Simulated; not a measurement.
**SiH2Cl2 on WC (100)**

This session takes WC and sets out to adsorb SiH2Cl2 from several starts and take the binding apart.

Computed with an electronic-structure code (DFT PBE+D3(BJ), scalar-relativistic, plane waves, PAW, unless a step's input says otherwise).

2 further runs of the same task are left out: 2 set aside as unsound or not needed.

## 1. Starting point

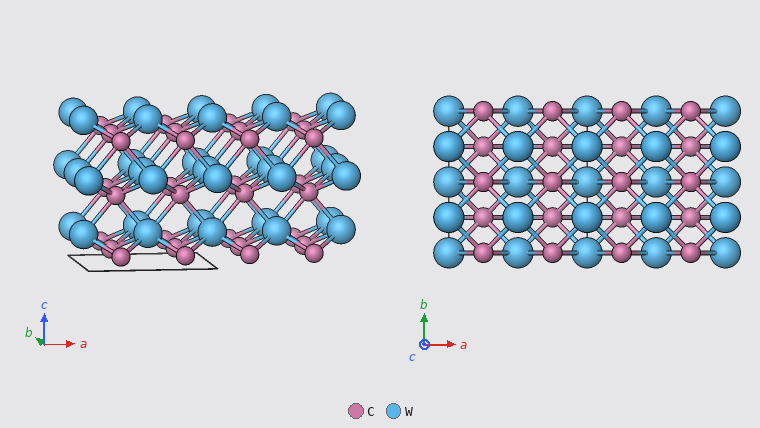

The starting structure, seen from the side (left, normal up) and from above (right) (carbon pink, tungsten blue; 2×1 surface cells, with atoms on the cell's edges repeated; the outline under the slab is one cell, and the vacuum is left out).

As a file:

```xyz
24
Lattice="5.6653 0.0000 0.0000 0.0000 5.8038 0.0000 0.0000 0.0000 21.8640" Properties=species:S:1:pos:R:3 pbc="T T T"
C     1.4163    0.0000    8.0000
C     1.4163    2.9019    8.0000
C     4.2490    0.0000    8.0000
C     4.2490    2.9019    8.0000
W     0.0000    4.3529    8.8377
W     0.0000    1.4510    8.8377
W     2.8327    4.3529    8.8377
W     2.8327    1.4510    8.8377
C     1.4163    4.3529   10.5131
C     1.4163    1.4510   10.5131
C     4.2490    4.3529   10.5131
C     4.2490    1.4510   10.5131
W     0.0000    2.9019   11.3612
W     0.0000    0.0000   11.3612
W     2.8327    2.9019   11.3612
W     2.8327    0.0000   11.3612
C     1.4163    2.9019   13.0544
C     1.4163    0.0000   13.0544
C     4.2490    2.9019   13.0544
C     4.2490    0.0000   13.0544
W     0.0000    1.4510   13.8354
W     0.0000    4.3529   13.8354
W     2.8327    1.4510   13.8354
W     2.8327    4.3529   13.8354
```

Miller indices refer to the conventional cell of the relaxed bulk, P-6m2 (No. 187): a = 2.902 Å, b = 2.902 Å, c = 2.833 Å, α = 90.00°, β = 90.00°, γ = 120.00°.

It is a (100) slab, 5.9 Å thick as cut, with 16 Å of vacuum, in a 2×2 surface cell; its outer planes are W (top) and C (bottom). An earlier relaxation, lower half held, gave -127624.2346 eV, work function 5.31 eV (top face), 5.91 eV (bottom face), dipole along +c 0.108 e·Å per cell.

## 2. SiH2Cl2, upright, over a bridge (C-W) site

The input, input.yaml:

```yaml
crystal:
  lattice:
    - [5.6653313024, 0.0, 0.0]
    - [0.0, 5.8038113753, 0.0]
    - [0.0, 0.0, 27.2831561048]
  atoms:
    - { symbol: C, position: [0.25, 0.0, 0.2932212083] }
    - { symbol: C, position: [0.25, 0.5, 0.2932212083] }
    - { symbol: C, position: [0.75, 0.0, 0.2932212083] }
    - { symbol: C, position: [0.75, 0.5, 0.2932212083] }
    - { symbol: W, position: [0.0, 0.75, 0.3239254279] }
    - { symbol: W, position: [0.0, 0.25, 0.3239254279] }
    - { symbol: W, position: [0.5, 0.75, 0.3239254279] }
    - { symbol: W, position: [0.5, 0.25, 0.3239254279] }
    - { symbol: C, position: [0.25, 0.75, 0.385333867] }
    - { symbol: C, position: [0.25, 0.25, 0.385333867] }
    - { symbol: C, position: [0.75, 0.75, 0.385333867] }
    - { symbol: C, position: [0.75, 0.25, 0.385333867] }
    - { symbol: W, position: [0.0, 0.5, 0.4164186423] }
    - { symbol: W, position: [0.0, 0.0, 0.4164186423] }
    - { symbol: W, position: [0.5, 0.5, 0.4164186423] }
    - { symbol: W, position: [0.5, 0.0, 0.4164186423] }
    - { symbol: C, position: [0.25, 0.5, 0.4784789735] }
    - { symbol: C, position: [0.25, 0.0, 0.4784789735] }
    - { symbol: C, position: [0.75, 0.5, 0.4784789735] }
    - { symbol: C, position: [0.75, 0.0, 0.4784789735] }
    - { symbol: W, position: [0.0, 0.25, 0.5071045641] }
    - { symbol: W, position: [0.0, 0.75, 0.5071045641] }
    - { symbol: W, position: [0.5, 0.25, 0.5071045641] }
    - { symbol: W, position: [0.5, 0.75, 0.5071045641] }
    - { symbol: Cl, position: [0.125, 0.375, 0.7416522086] }
    - { symbol: Si, position: [0.3281808117, 0.4386611082, 0.6789908364] }
    - { symbol: Cl, position: [0.125, 0.375, 0.6163294642] }
    - { symbol: H, position: [0.4060914717, 0.6803534983, 0.6789908364] }
    - { symbol: H, position: [0.5356348874, 0.286389513, 0.6789908364] }
basis:
  ecutwfc: 420
kpoints:
  mp_grid: { grid: [4, 3, 1] }
hamiltonian:
  xc: pbe
  dispersion: d3bj
scf:
  occupations: { method: gaussian, width: 0.1 }
output:
  forces: true
  eigenvalues: true
relax:
  adjacent_minimum: "off"
  f_tol: 0.04
  max_steps: 100
  constraints: [{ sites: [0, 1, 2, 3, 4, 5, 6, 7, 8, 9, 10, 11] }]
efield:
  axis: 3
  dipole_correction: true
  ramp_width: 0.04
```

On the command line:

```bash
$ dft run input.yaml --threads 4 --pin off --max-ram 10240MiB --backend cpu --events-out ev --progress --plain --runs-dir out
```

Log:

```text
Warning: RAYON_NUM_THREADS=4 ignored (pool sized by the plan → 4); use --threads N
Engine: dft, aarch64-unknown-linux-gnu
Pseudopotentials: kind: paw
Pseudopotential: C, paw, valence charge 4, recommended cutoff 420 eV (normal), C.paw
Pseudopotential: W, paw, valence charge 14, recommended cutoff 420 eV (normal), W.paw
Pseudopotential: Cl, paw, valence charge 7, recommended cutoff 420 eV (normal), Cl.paw
Pseudopotential: Si, paw, valence charge 4, recommended cutoff 420 eV (normal), Si.paw
Pseudopotential: H, paw, valence charge 1, recommended cutoff 420 eV (normal), H.paw
Functional definition: PBE
  parameter kappa = 0.804
  parameter beta = 0.06672455060314922
  exchange = pbe_x(kappa = kappa, mu = beta*pi^2/3)
  correlation = pbe_c(beta = beta)
Crystal: 29 atoms, lattice volume = 897.084 Å³
Basis set: ecut = 420 eV, 17603 PW (Γ), exchange–correlation on 80×80×384 points (8 copies of the dense FFT grid, shifted against one another)
Bands: 147, of which v1, the nominal top of the filled ones, is band 118 counted from 1 (117 counted from 0)
Symmetry: 1 space group operations
Space group: P1 (ITA 1), of the structure as read, at distance tolerance 9.6e-5 Å
k-points: 7 of 12 (time reversal used)
Non-local potential: C, projectors of the file, l = 0: 2, l = 1: 2, l = 2: 1
Non-local potential: W, projectors of the file, l = 0: 3, l = 1: 2, l = 2: 2, l = 3: 1
Non-local potential: Cl, projectors of the file, l = 0: 2, l = 1: 2, l = 2: 2
Non-local potential: Si, projectors of the file, l = 0: 2, l = 1: 2, l = 2: 2
Non-local potential: H, projectors of the file, l = 0: 2, l = 1: 1
PAW form: soft (Blöchl's): semilocal exchange-correlation on the pseudo side does not see the compensation charge
PAW one-centre angular grid: C, 110 points (default); XC on 64 Gauss nodes
PAW one-centre angular grid: W, 590 points (default); XC on 64 Gauss nodes
PAW one-centre angular grid: Cl, 110 points (default); XC on 64 Gauss nodes
PAW one-centre angular grid: Si, 110 points (default); XC on 64 Gauss nodes
PAW one-centre angular grid: H, 110 points (default); XC on 64 Gauss nodes
Initial density: superposition of atomic densities (neutral atoms: chi_scale 0, normalization atom), corrected by the library's trained network
Initial wavefunctions: pseudopotential atomic-orbital guess
Functional: x = pbe(κ = 0.804, μ = 0.2195149727645171), c = pbe(β = 0.06672455060314922)
SCF iter   1: F=—  HF=-130455.461148 eV  |F-HF|=—  |Δ(HF+E_count)|=         —  Δρ=1.61e-2  dr2=6.02e1  ethr=1.77e-3  p=-0.022 e·Å  D=-4.40e-3 V/Å  ΔV_dip=0.12 eV  dr2_dipole=2.17e1  V_vac-E_F(+/−)=5.90/5.78 eV  ⟨swp⟩=9.0  Hψ=5358  notcnv=0  defer=29
efield: sawtooth ramp at fractional position 0.9974 (placed from the atoms, in the widest stretch of the axis that holds none; the zero of the levels goes with the place), width 0.0400; the density the first Hamiltonian is built on has a dipole p = -0.022 e·Å; the dipole correction subtracts the counter field D = -4.40e-3 V/Å, which shifts the + side's vacuum level by +0.12 eV against the − side's; the planar-averaged density in the ramp window peaks in size at 4.8e-5 e/Å³
preconditioner: auto → LDOS  [metal: Δε(μ)=0.056 eV  Ē_g=7.921 eV  σ=0.100 eV  W_gap=0.30  n_scr=144 (ndim 8)  ℏωp=14.7 eV  f_vac=0.562  D(μ)=15.37/eV (n_scr^D=90)  β→1.0]
SCF iter   2: F=—  HF=-130454.454047 eV  |F-HF|=—  |Δ(HF+E_count)|=    1.01e0  Δρ=8.04e-3  dr2=1.35e0  ethr=1.77e-3  p=0.207 e·Å  D=4.17e-2 V/Å  ΔV_dip=-1.14 eV  dr2_dipole=8.73e-4  V_vac-E_F(+/−)=4.71/5.85 eV  ⟨swp⟩=2.4  Hψ=1553  notcnv=0  defer=141
SCF iter   3: F=—  HF=-130454.317616 eV  |F-HF|=—  |Δ(HF+E_count)|=   1.36e-1  Δρ=3.14e-3  dr2=9.96e-2  ethr=5.71e-4  p=0.200 e·Å  D=4.03e-2 V/Å  ΔV_dip=-1.10 eV  dr2_dipole=1.08e-3  V_vac-E_F(+/−)=4.78/5.88 eV  ⟨swp⟩=2.0  Hψ=1458  notcnv=0  defer=142
SCF iter   4: F=—  HF=-130454.304555 eV  |F-HF|=—  |Δ(HF+E_count)|=   1.31e-2  Δρ=1.58e-3  dr2=8.66e-2  ethr=4.22e-5  p=0.211 e·Å  D=4.26e-2 V/Å  ΔV_dip=-1.16 eV  dr2_dipole=2.77e-2  V_vac-E_F(+/−)=4.73/5.89 eV  ⟨swp⟩=2.4  Hψ=1366  notcnv=0  defer=142
SCF iter   5: F=—  HF=-130454.301803 eV  |F-HF|=—  |Δ(HF+E_count)|=   2.75e-3  Δρ=4.62e-4  dr2=5.83e-3  ethr=3.67e-5  p=0.232 e·Å  D=4.68e-2 V/Å  ΔV_dip=-1.28 eV  dr2_dipole=4.72e-4  V_vac-E_F(+/−)=4.63/5.91 eV  ⟨swp⟩=2.1  Hψ=1357  notcnv=0  defer=138
SCF iter   6: F=—  HF=-130454.301236 eV  |F-HF|=—  |Δ(HF+E_count)|=   5.67e-4  Δρ=1.84e-4  dr2=1.14e-3  ethr=2.47e-6  p=0.230 e·Å  D=4.64e-2 V/Å  ΔV_dip=-1.26 eV  dr2_dipole=1.62e-4  V_vac-E_F(+/−)=4.65/5.91 eV  ⟨swp⟩=3.0  Hψ=1702  notcnv=0  defer=137
SCF iter   7: F=—  HF=-130454.301307 eV  |F-HF|=—  |Δ(HF+E_count)|=   7.04e-5  Δρ=7.70e-5  dr2=1.20e-4  ethr=4.85e-7  p=0.232 e·Å  D=4.68e-2 V/Å  ΔV_dip=-1.28 eV  dr2_dipole=3.74e-5  V_vac-E_F(+/−)=4.64/5.91 eV  ⟨swp⟩=2.0  Hψ=1213  notcnv=0  defer=137
SCF iter   8: F=-130454.301346 eV  HF=-130454.301342 eV  |F-HF|=3.73e-6  |Δ(HF+E_count)|=   3.57e-5  Δρ=3.26e-5  dr2=9.33e-6  ethr=1.69e-8  p=0.232 e·Å  D=4.68e-2 V/Å  ΔV_dip=-1.28 eV  dr2_dipole=3.63e-7  V_vac-E_F(+/−)=4.63/5.91 eV  ⟨swp⟩=26.9  Hψ=7324  notcnv=0
SCF 1 converged in 8 iterations: F = -130454.301346 eV  dr2 = 9.33e-6
relax step   1: F+E_penalty+E_count = -130454.30134601 eV  Δ(F+E_penalty+E_count) = +0.000e0 eV  max|allowed force component| = 5.359e-1 eV/Å  Δτ_max = 0.0000 Å  (8 SCF iters, dr2 threshold 4.00e-5 eV, accepted)
[... from here on, the SCF cycles and remarks between the steps are left out, and one step in 2 is shown ...]
relax step   2: F+E_penalty+E_count = -130454.36040526 eV  Δ(F+E_penalty+E_count) = -5.906e-2 eV  max|allowed force component| = 2.840e-1 eV/Å  Δτ_max = 0.1904 Å  (7 SCF iters, dr2 threshold 1.79e-5 eV, accepted)
relax step   4: F+E_penalty+E_count = -130454.39784082 eV  Δ(F+E_penalty+E_count) = -1.481e-2 eV  max|allowed force component| = 4.391e-2 eV/Å  Δτ_max = 0.1947 Å  (7 SCF iters, dr2 threshold 3.02e-6 eV, accepted)
relax step   6: F+E_penalty+E_count = -130454.42399140 eV  Δ(F+E_penalty+E_count) = -1.450e-2 eV  max|allowed force component| = 9.635e-2 eV/Å  Δτ_max = 0.1955 Å  (8 SCF iters, accepted)
relax step   8: F+E_penalty+E_count = -130454.46129420 eV  Δ(F+E_penalty+E_count) = -2.014e-2 eV  max|allowed force component| = 1.034e-1 eV/Å  Δτ_max = 0.1949 Å  (6 SCF iters, dr2 threshold 1.79e-5 eV, accepted)
relax step  10: F+E_penalty+E_count = -130454.50270121 eV  Δ(F+E_penalty+E_count) = -2.113e-2 eV  max|allowed force component| = 2.366e-1 eV/Å  Δτ_max = 0.1920 Å  (7 SCF iters, dr2 threshold 1.34e-5 eV, accepted)
relax step  12: F+E_penalty+E_count = -130454.59883049 eV  Δ(F+E_penalty+E_count) = -4.861e-2 eV  max|allowed force component| = 9.506e-2 eV/Å  Δτ_max = 0.1950 Å  (9 SCF iters, accepted)
relax step  14: F+E_penalty+E_count = -130454.70641801 eV  Δ(F+E_penalty+E_count) = -5.052e-2 eV  max|allowed force component| = 1.097e-1 eV/Å  Δτ_max = 0.1968 Å  (7 SCF iters, dr2 threshold 2.02e-5 eV, accepted)
relax step  16: F+E_penalty+E_count = -130454.79036673 eV  Δ(F+E_penalty+E_count) = -4.087e-2 eV  max|allowed force component| = 9.816e-2 eV/Å  Δτ_max = 0.1997 Å  (8 SCF iters, dr2 threshold 3.98e-6 eV, accepted)
relax step  18: F+E_penalty+E_count = -130454.90058481 eV  Δ(F+E_penalty+E_count) = -6.531e-2 eV  max|allowed force component| = 1.703e-1 eV/Å  Δτ_max = 0.1946 Å  (7 SCF iters, dr2 threshold 3.24e-5 eV, accepted)
relax step  20: F+E_penalty+E_count = -130455.09004266 eV  Δ(F+E_penalty+E_count) = -9.722e-2 eV  max|allowed force component| = 2.946e-1 eV/Å  Δτ_max = 0.2000 Å  (5 SCF iters, dr2 threshold 3.18e-5 eV, accepted)
relax step  22: F+E_penalty+E_count = -130455.45333526 eV  Δ(F+E_penalty+E_count) = -2.149e-1 eV  max|allowed force component| = 6.618e-1 eV/Å  Δτ_max = 0.1950 Å  (5 SCF iters, dr2 threshold 1.00e-4 eV, accepted)
relax step  24: F+E_penalty+E_count = -130456.37254658 eV  Δ(F+E_penalty+E_count) = -5.388e-1 eV  max|allowed force component| = 9.421e-1 eV/Å  Δτ_max = 0.1948 Å  (5 SCF iters, dr2 threshold 1.00e-4 eV, accepted)
relax step  26: F+E_penalty+E_count = -130457.20138748 eV  Δ(F+E_penalty+E_count) = -3.774e-1 eV  max|allowed force component| = 6.960e-1 eV/Å  Δτ_max = 0.1976 Å  (6 SCF iters, dr2 threshold 1.00e-4 eV, accepted)
relax step  28: F+E_penalty+E_count = -130457.51753015 eV  Δ(F+E_penalty+E_count) = -1.066e-1 eV  max|allowed force component| = 3.552e-1 eV/Å  Δτ_max = 0.1948 Å  (5 SCF iters, dr2 threshold 1.00e-4 eV, accepted)
relax step  30: F+E_penalty+E_count = -130457.65058357 eV  Δ(F+E_penalty+E_count) = -5.398e-2 eV  max|allowed force component| = 1.891e-1 eV/Å  Δτ_max = 0.1951 Å  (6 SCF iters, dr2 threshold 2.55e-5 eV, accepted)
relax step  32: F+E_penalty+E_count = -130457.75820807 eV  Δ(F+E_penalty+E_count) = -5.699e-2 eV  max|allowed force component| = 2.733e-1 eV/Å  Δτ_max = 0.1954 Å  (6 SCF iters, dr2 threshold 2.84e-5 eV, accepted)
relax step  34: F+E_penalty+E_count = -130457.92733759 eV  Δ(F+E_penalty+E_count) = -9.779e-2 eV  max|allowed force component| = 2.851e-1 eV/Å  Δτ_max = 0.1971 Å  (6 SCF iters, dr2 threshold 1.00e-4 eV, accepted)
relax step  36: F+E_penalty+E_count = -130458.16402831 eV  Δ(F+E_penalty+E_count) = -1.171e-1 eV  max|allowed force component| = 3.390e-1 eV/Å  Δτ_max = 0.1955 Å  (5 SCF iters, dr2 threshold 1.00e-4 eV, accepted)
relax step  38: F+E_penalty+E_count = -130458.21995686 eV  Δ(F+E_penalty+E_count) = +6.978e-3 eV  max|allowed force component| = 2.249e-1 eV/Å  Δτ_max = 0.1947 Å  (6 SCF iters, dr2 threshold 2.49e-5 eV, rejected (line search))
relax step  40: F+E_penalty+E_count = -130458.24150107 eV  Δ(F+E_penalty+E_count) = -4.436e-3 eV  max|allowed force component| = 5.800e-2 eV/Å  Δτ_max = 0.0572 Å  (6 SCF iters, dr2 threshold 5.34e-6 eV, accepted)
relax step  41: F+E_penalty+E_count = -130458.24203631 eV  Δ(F+E_penalty+E_count) = -5.352e-4 eV  max|allowed force component| = 3.028e-2 eV/Å  Δτ_max = 0.0407 Å  (7 SCF iters, accepted)
SCF converged after 7 iterations
Free energy (F): -130458.242036 eV
Harris-Foulkes:  -130458.242036 eV  (|F-HF|=2.30e-8)
Internal energy: -130458.180847 eV  (E = F + TS)
E sigma→0 (E₀):  -130458.211442 eV
Entropy (-TS):   -0.061189 eV (-2.110 meV/atom)
Fermi energy:    3.066627 eV
Dipole field:    D = 0.054728 V/Å  (p = 0.271319 e·Å, saw-weighted, corrected)
Work function:   Φ+ = 4.3984 eV   Φ− = 5.8916 eV
Levels:          The Fermi level and band energies are counted from a zero that moves with the ramp; work functions are not
--- Per-component energies (eV) ---
  E_band       = -4600.499350
  E_kinetic    = 6858.299800
  E_local      = -335370.972605  (includes V_loc(G=0)·N_el)
  E_nonlocal   = 399.380112
  E_hartree    = 164472.685424
  E_xc         = -4069.413853
  E_vxc        = -3896.886758  (∫ρ·V_xc dr)
  E_paw        = -105764.508600  (= ΣΔE_a)
  E_vpaw       = -1567.963556  (= ΣTr[D̂ρ^β])
  E_aug_tail   = -0.002821  (compensation charges beyond the density's cutoff)
  E_efield     = 0.007424  (sawtooth field / dipole correction)
  E_vefield    = 32.288180  (∫n·V_field dr)
  E_ewald      = 143025.276754
  E_disp       = -8.932482  (pairwise vdW)
  E_smearing   = -0.061189  (= −TS)
  E_closure    = 0.000000  (closes the sum)
  Σ components = -130458.242036   (vs F -130458.242036, Δ=0.00e0)
--- Forces (eV/Å), atoms counted from 1 ---
  atom   1  C      0.01582198     0.01251189     2.50871174
  atom   2  C     -0.03607739    -0.00072123     2.51285110
  atom   3  C     -0.02076223     0.00637490     2.50090015
  atom   4  C      0.03353538    -0.01369357     2.51926366
  atom   5  W     -0.01447188    -0.04600670    -2.66627703
  atom   6  W     -0.00013609     0.03727865    -2.62186412
  atom   7  W      0.01370382     0.00221946    -2.48876488
  atom   8  W      0.02275640    -0.00452232    -2.49619259
  atom   9  C      0.06192374     0.00203262     0.07664470
  atom  10  C      0.08352002     0.02668278     0.06420362
  atom  11  C     -0.08038405    -0.03644629     0.03504668
  atom  12  C     -0.08406225     0.00956554     0.03956552
  atom  13  W      0.00648720    -0.00109625     0.00704218
  atom  14  W      0.00193994     0.00190615     0.00901095
  atom  15  W     -0.00516762     0.00018492     0.00133756
  atom  16  W      0.00270686    -0.00103439    -0.00893028
  atom  17  C     -0.00087201     0.00277748    -0.00959009
  atom  18  C      0.00111912    -0.00358827     0.00432380
  atom  19  C      0.00161097     0.00077376    -0.00192747
  atom  20  C     -0.00161703    -0.00427019     0.00469050
  atom  21  W     -0.00706693     0.00285664    -0.01148200
  atom  22  W      0.00474193     0.00495324    -0.01060301
  atom  23  W      0.00598971    -0.00048287     0.01904392
  atom  24  W      0.00059039     0.00537874     0.00251834
  atom  25  Cl     0.03027514    -0.00159503    -0.00614717
  atom  26  Si    -0.01343643    -0.01989464     0.02494087
  atom  27  Cl    -0.01392238     0.01682509    -0.01444006
  atom  28  H     -0.01349682     0.00345422     0.01853066
  atom  29  H      0.00480492    -0.00243207    -0.01238746
  max |Σ_I F_I| component: 5.44e-5 eV/Å
--- Band table (eV; the first three rows and the last of 7) ---
[... 4 lines left out ...]
--- Relaxed structure (41 steps of the walk, 40 accepted, 0 SCFs on fresh bases) ---
  F+E_penalty+E_count = -130458.24203631 eV   max|allowed force component| = 3.028e-2 eV/Å
  atoms:
    - { symbol: C, position: [0.25, 0.0, 0.2932212083] }
    - { symbol: C, position: [0.25, 0.5, 0.2932212083] }
    - { symbol: C, position: [0.75, 0.0, 0.2932212083] }
    - { symbol: C, position: [0.75, 0.5, 0.2932212083] }
    - { symbol: W, position: [0.0, 0.7499999999999999, 0.32392542790000006] }
    - { symbol: W, position: [0.0, 0.25, 0.32392542790000006] }
    - { symbol: W, position: [0.5, 0.7499999999999999, 0.32392542790000006] }
    - { symbol: W, position: [0.5, 0.25, 0.32392542790000006] }
    - { symbol: C, position: [0.25, 0.7499999999999999, 0.38533386700000005] }
    - { symbol: C, position: [0.25, 0.25, 0.38533386700000005] }
    - { symbol: C, position: [0.75, 0.7499999999999999, 0.38533386700000005] }
    - { symbol: C, position: [0.75, 0.25, 0.38533386700000005] }
    - { symbol: W, position: [-0.00018804707476592213, 0.5003584719773324, 0.4168052736420389] }
    - { symbol: W, position: [0.00011565506334269627, 5.668684041856914e-5, 0.4158248736829727] }
    - { symbol: W, position: [0.5000758892031535, 0.500776622861873, 0.41675785691096656] }
    - { symbol: W, position: [0.500180443780489, -0.0004802799750834586, 0.4161316735216891] }
    - { symbol: C, position: [0.24904148004610946, 0.5024965170541876, 0.4788234829245759] }
    - { symbol: C, position: [0.24522680694378374, 0.00017208722342090178, 0.4776048984548956] }
    - { symbol: C, position: [0.7506040199897249, 0.49845756596113505, 0.4791107553977671] }
    - { symbol: C, position: [0.7533560570274632, -0.002616832934651096, 0.4779735583025004] }
    - { symbol: W, position: [0.0014806528613496347, 0.24637930063946867, 0.5078881014911706] }
    - { symbol: W, position: [-0.0047961923216928585, 0.7544278793206602, 0.5073633553476352] }
    - { symbol: W, position: [0.5048160917060723, 0.24504441337303845, 0.5068282023936063] }
    - { symbol: W, position: [0.5000379621685814, 0.753438791860384, 0.5094697326085074] }
    - { symbol: Cl, position: [0.4421183763592392, 0.41528454070332027, 0.6518895379356359] }
    - { symbol: Si, position: [0.3632279446496491, 0.4465823711611692, 0.5781616908587301] }
    - { symbol: Cl, position: [-0.03235941303468864, 0.4989043490021015, 0.5868108676024225] }
    - { symbol: H, position: [0.2572019026051129, 0.7779705491470439, 0.5536155112162723] }
    - { symbol: H, position: [0.5221738917545071, 0.005883118304285009, 0.5539230148287089] }
```

Run time: 30 min. Hardware: 4 threads of Arm Neoverse V1, shared host; peak memory 2.9 GiB.

The steps of the relaxation:

| step | energy from step 1 (eV/cell) | largest force component (eV/Å) |
| --- | --- | --- |
| 1 | 0.0000 | 0.5359 |
| 2 | -0.0591 | 0.2840 |
| 3 | -0.0817 | 0.1250 |
| 4 | -0.0965 | 0.0439 |
| 5 | -0.1081 | 0.0727 |
| 6 | -0.1226 | 0.0964 |
| 7 | -0.1398 | 0.1337 |
| 8 | -0.1599 | 0.1034 |
| 9 | -0.1802 | 0.1495 |
| 10 | -0.2014 | 0.2366 |
| 11 | -0.2489 | 0.0728 |
| 12 | -0.2975 | 0.0951 |
| 13 | -0.3546 | 0.1422 |
| 14 | -0.4051 | 0.1097 |
| 15 | -0.4482 | 0.0832 |
| 16 | -0.4890 | 0.0982 |
| 17 | -0.5339 | 0.1801 |
| 18 | -0.5992 | 0.1703 |
| 19 | -0.6915 | 0.1886 |
| 20 | -0.7887 | 0.2946 |
| 21 | -0.9371 | 0.4176 |
| 22 | -1.1520 | 0.6618 |
| 23 | -1.5324 | 1.1022 |
| 24 | -2.0712 | 0.9421 |
| 25 | -2.5226 | 0.6625 |
| 26 | -2.9000 | 0.6960 |
| 27 | -3.1096 | 0.6016 |
| 28 | -3.2162 | 0.3552 |
| 29 | -3.2953 | 0.2705 |
| 30 | -3.3492 | 0.1891 |
| 31 | -3.3999 | 0.2408 |
| 32 | -3.4569 | 0.2733 |
| 33 | -3.5282 | 0.3616 |
| 34 | -3.6260 | 0.2851 |
| 35 | -3.7456 | 0.4097 |
| 36 | -3.8627 | 0.3390 |
| 37 | -3.9256 | 0.2313 |
| 38 | -3.9186 | 0.2249 |
| 39 | -3.9357 | 0.1300 |
| 40 | -3.9402 | 0.0580 |
| 41 | -3.9407 | 0.0303 |

Step 1 is the start. Step 38 was tried and not accepted.

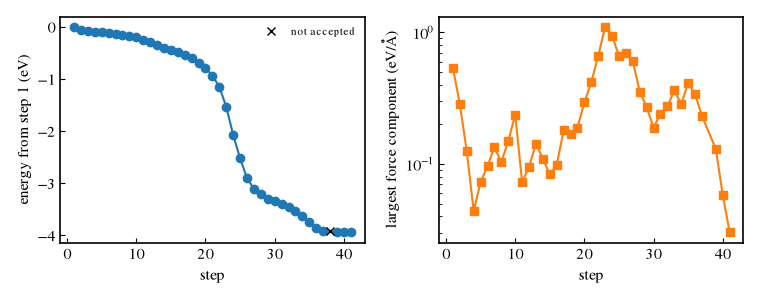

Energy and largest force along the relaxation.

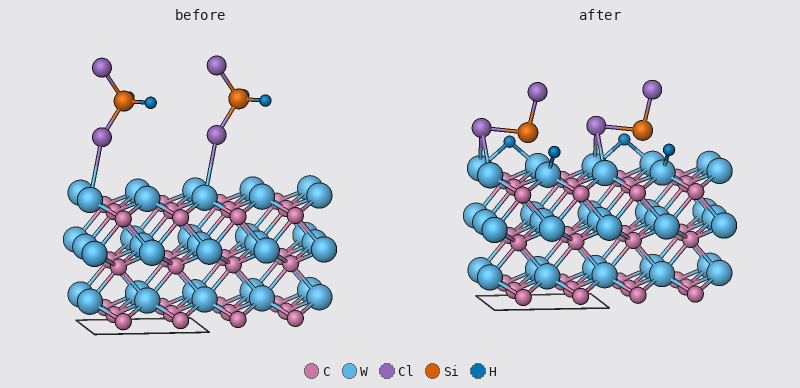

Before and after, at one scale.

A dipole layer in the vacuum cancels the field that periodic copies would set up if the slab's two faces differ.

Atoms 1, 2, 3, 4, 5, 6, 7, 8, 9, 10, 11, 12, counted from 1, stay fixed.

Read from this run: work function 4.40 eV (top face), 5.89 eV (bottom face); dipole along +c 0.271 e·Å per cell.

(Continued in part 2 of 3.)
